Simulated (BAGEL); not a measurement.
# C4H8 (cis-2-butene): HF/6-31G(d) (density fitting with cc-pvqz-jkfit, spherical functions)

What is the vertical ionisation energy of C4H8 (cis-2-butene) at HF/6-31G* (density fitting with cc-pvqz-jkfit, spherical functions)? 

The results are computed with BAGEL 1.2.2.

**The experiment to reproduce.**

From NIST CCCBDB, for the gas: dipole moment 0.26 D.

The results are compared with them further down.

## (1) The structure to begin with

C4H8: 12 atoms, total charge 0, spin state singlet. SMILES: `C/C=C\C`. Geometry: relaxed at PBE0-D4/def2-TZVP.

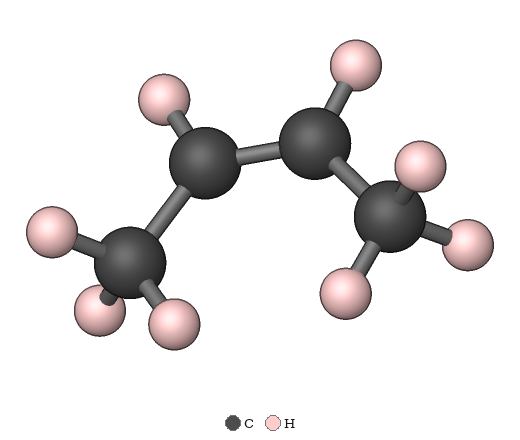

The structure, seen from a chosen angle (carbon dark grey, hydrogen pink).

## (2) A single-point energy at HF/6-31G(d) (density fitting with cc-pvqz-jkfit, spherical functions)

Input file job.json:

```json
{ "bagel": [

{
  "title": "molecule",
  "basis": "6-31gs.json",
  "df_basis": "cc-pvqz-jkfit",
  "angstrom": "true",
  "geometry": [
    { "atom": "C", "xyz": [      -1.021990,       1.259800,      -0.102080 ] },
    { "atom": "C", "xyz": [      -0.674530,       0.097590,       0.764880 ] },
    { "atom": "C", "xyz": [       0.275700,      -0.810920,       0.562050 ] },
    { "atom": "C", "xyz": [       1.227960,      -0.891580,      -0.582400 ] },
    { "atom": "H", "xyz": [      -2.064420,       1.199680,      -0.431230 ] },
    { "atom": "H", "xyz": [      -0.924520,       2.199130,       0.451770 ] },
    { "atom": "H", "xyz": [      -0.394570,       1.329310,      -0.990670 ] },
    { "atom": "H", "xyz": [      -1.277230,      -0.006670,       1.664540 ] },
    { "atom": "H", "xyz": [       0.382190,      -1.593540,       1.310170 ] },
    { "atom": "H", "xyz": [       1.119850,      -1.844880,      -1.109860 ] },
    { "atom": "H", "xyz": [       1.088360,      -0.090460,      -1.308280 ] },
    { "atom": "H", "xyz": [       2.263210,      -0.847470,      -0.228900 ] }
  ]
},

{ "title": "hf" },

{ "title": "print", "file": "orbitals.molden", "orbitals": "true" }

]}
```

The basis set 6-31G* is read from a file made from the Basis Set Exchange's data (not shown).

On the command line:

```sh
$ BAGEL_NUM_THREADS=1 BAGEL job.json > job.out
```

The log of the run:

```text
* using 1 threads per process

  ===============================================================
  ===============================================================

  *** Geometry ***

  { "atom" : "C", "xyz" : [     -1.931281,      2.380677,     -0.192903 ] },
  { "atom" : "C", "xyz" : [     -1.274677,      0.184418,      1.445414 ] },
  { "atom" : "C", "xyz" : [      0.520997,     -1.532417,      1.062121 ] },
  { "atom" : "C", "xyz" : [      2.320508,     -1.684842,     -1.100576 ] },
  { "atom" : "H", "xyz" : [     -3.901188,      2.267067,     -0.814907 ] },
  { "atom" : "H", "xyz" : [     -1.747090,      4.155753,      0.853722 ] },
  { "atom" : "H", "xyz" : [     -0.745629,      2.512032,     -1.872095 ] },
  { "atom" : "H", "xyz" : [     -2.413615,     -0.012604,      3.145525 ] },
  { "atom" : "H", "xyz" : [      0.722234,     -3.011354,      2.475862 ] },
  { "atom" : "H", "xyz" : [      2.116210,     -3.486318,     -2.097331 ] },
  { "atom" : "H", "xyz" : [      2.056702,     -0.170945,     -2.472291 ] },
  { "atom" : "H", "xyz" : [      4.276847,     -1.601486,     -0.432558 ] },

  Number of auxiliary basis functions:      832

  Since a DF basis is specified, we compute 2- and 3-index integrals:
    o Being stored without compression. Storage requirement is 0.035 GB

  Number of basis functions:       72
  Number of electrons      :       32

    * METHOD: MOLECULE                             0.79

  *** RHF ***

  === Nuclear Repulsion ===
   117.9967491280

      * DIIS with orbital gradients will be used.

  === RHF iteration (6-31gs.json) ===
      0       -155.99060902          0.01636007           0.09
      1       -156.09320065          0.00548519           0.09
      2       -156.10515652          0.00168606           0.09
      3       -156.10636990          0.00012681           0.09
      4       -156.10638278          0.00002906           0.09
      5       -156.10638346          0.00000669           0.09
      6       -156.10638348          0.00000200           0.09
      7       -156.10638349          0.00000056           0.09
      8       -156.10638349          0.00000010           0.09
      9       -156.10638349          0.00000003           0.09
     10       -156.10638349          0.00000001           0.09
    * SCF iteration converged.

    * Permanent dipole moment:
           (   -0.013577,    -0.024467,     0.045982) a.u.

    * METHOD: HF                                   1.18

    * METHOD: PRINT                                0.01

  ===============================================================
```

Wall time 2.1 s (1 thread of Arm Neoverse V1, shared host); peak memory 0.14 GiB.

## (3) The doublet cation

Input file hf.json:

```json
{ "bagel" : [

{
  "title" : "molecule",
  "basis" : "6-31gs.json",
  "df_basis" : "cc-pvqz-jkfit",
  "angstrom" : true,
  "geometry" : [
    { "atom" : "C", "xyz" : [      -1.021990,       1.259800,      -0.102080 ] },
    { "atom" : "C", "xyz" : [      -0.674530,       0.097590,       0.764880 ] },
    { "atom" : "C", "xyz" : [       0.275700,      -0.810920,       0.562050 ] },
    { "atom" : "C", "xyz" : [       1.227960,      -0.891580,      -0.582400 ] },
    { "atom" : "H", "xyz" : [      -2.064420,       1.199680,      -0.431230 ] },
    { "atom" : "H", "xyz" : [      -0.924520,       2.199130,       0.451770 ] },
    { "atom" : "H", "xyz" : [      -0.394570,       1.329310,      -0.990670 ] },
    { "atom" : "H", "xyz" : [      -1.277230,      -0.006670,       1.664540 ] },
    { "atom" : "H", "xyz" : [       0.382190,      -1.593540,       1.310170 ] },
    { "atom" : "H", "xyz" : [       1.119850,      -1.844880,      -1.109860 ] },
    { "atom" : "H", "xyz" : [       1.088360,      -0.090460,      -1.308280 ] },
    { "atom" : "H", "xyz" : [       2.263210,      -0.847470,      -0.228900 ] }
  ]
},

{
  "title" : "uhf",
  "charge" : 1,
  "nopen" : 1
},

{
  "title" : "print",
  "file" : "orbitals.molden",
  "orbitals" : true
}

]}
```

The basis set 6-31G* is read from a file made from the Basis Set Exchange's data (not shown).

On the command line:

```sh
$ BAGEL_NUM_THREADS=1 BAGEL hf.json > hf.out
```

The log of the run:

```text
* using 1 threads per process

  ===============================================================
  ===============================================================

  *** Geometry ***

  { "atom" : "C", "xyz" : [     -1.931281,      2.380677,     -0.192903 ] },
  { "atom" : "C", "xyz" : [     -1.274677,      0.184418,      1.445414 ] },
  { "atom" : "C", "xyz" : [      0.520997,     -1.532417,      1.062121 ] },
  { "atom" : "C", "xyz" : [      2.320508,     -1.684842,     -1.100576 ] },
  { "atom" : "H", "xyz" : [     -3.901188,      2.267067,     -0.814907 ] },
  { "atom" : "H", "xyz" : [     -1.747090,      4.155753,      0.853722 ] },
  { "atom" : "H", "xyz" : [     -0.745629,      2.512032,     -1.872095 ] },
  { "atom" : "H", "xyz" : [     -2.413615,     -0.012604,      3.145525 ] },
  { "atom" : "H", "xyz" : [      0.722234,     -3.011354,      2.475862 ] },
  { "atom" : "H", "xyz" : [      2.116210,     -3.486318,     -2.097331 ] },
  { "atom" : "H", "xyz" : [      2.056702,     -0.170945,     -2.472291 ] },
  { "atom" : "H", "xyz" : [      4.276847,     -1.601486,     -0.432558 ] },

  Number of auxiliary basis functions:      832

  Since a DF basis is specified, we compute 2- and 3-index integrals:
    o Being stored without compression. Storage requirement is 0.035 GB

  Number of basis functions:       72
  Number of electrons      :       32

    * METHOD: MOLECULE                             0.80

  *** Open-shell HF ***

  === Nuclear Repulsion ===
   117.9967491280

      * DIIS with orbital gradients will be used.

  === UHF iteration (6-31gs.json) ===
      0       -155.71511670          0.02738052           0.19
      1       -155.80628542          0.00821658           0.19
      2       -155.81619733          0.00330290           0.19
      3       -155.81804734          0.00137734           0.20
      4       -155.81866422          0.00039500           0.19
      5       -155.81876397          0.00006404           0.19
      6       -155.81876841          0.00001667           0.17
      7       -155.81876931          0.00000694           0.17
      8       -155.81876966          0.00000171           0.17
      9       -155.81876970          0.00000040           0.17
     10       -155.81876971          0.00000014           0.17
     11       -155.81876971          0.00000006           0.18
     12       -155.81876971          0.00000002           0.18
     13       -155.81876971          0.00000001           0.18
    * SCF iteration converged.

    * S^2 (UHF) is 0.7551

    * Permanent dipole moment:
           (    0.161385,     0.288366,    -0.535543) a.u.

    * METHOD: UHF                                  2.74

    * METHOD: PRINT                                0.01

  ===============================================================
```

Wall time 3.9 s (1 thread of Arm Neoverse V1, shared host); peak memory 0.14 GiB.

## (4) Results

Level: HF/6-31G* (density fitting with cc-pvqz-jkfit, spherical functions).

```
                                          quantity          value
                        singlet C4H8: total energy  -156.10638 Eh
                       singlet C4H8: dipole moment         0.14 D
                         singlet C4H8: HOMO energy       -9.20 eV
                         singlet C4H8: LUMO energy        5.38 eV
                       singlet C4H8: HOMO–LUMO gap       14.59 eV
                      doublet cation: total energy  -155.81877 Eh
                              doublet cation: ⟨S²⟩          0.755
vertical ionisation energy (to the doublet cation)       7.826 eV
```

In words: Removing an electron at fixed nuclei costs 7.83 eV (180 kcal/mol). −ε(HOMO) before ionisation, 9.20 eV, is 1.38 eV above this ionisation energy. At HF/6-31G*: Experiment gives 0.26 D for the dipole moment (NIST CCCBDB), so the computed value is 0.12 D (47 %) too low.
